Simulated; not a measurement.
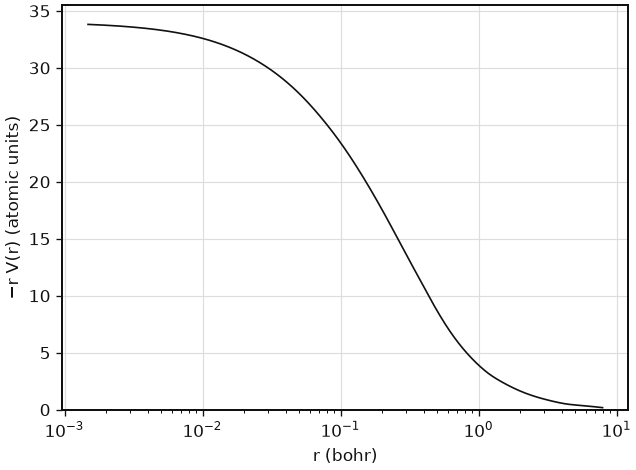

The plot shows the screened charge −r V(r) of the Kohn-Sham potential for an atom or ion. All numbers are computed, not measured: scalar-relativistic Kohn-Sham, PBEsol, spin-unpolarised, spherical densities, point nucleus (the in-house radial solver).

Q: Estimate the nuclear charge and the net charge, and name the species.

Answer: The curve was computed for Se (Z = 34) in [Ar] 3d10 4s2 4p4. Close to the nucleus it reaches 33.8, near the nuclear charge 34. It falls through 17, midway between the nuclear and the ionic charge, at r = 0.21 bohr, and stands at 0.18 at the end of the plot (r = 7.9 bohr); the net charge is 0. The exact potential would level off one unit above the net charge. The configuration can't be read off this curve.

Timing: the run behind this took 0.13 s of wall time on one thread of Arm Neoverse N1. The host was shared with other jobs.
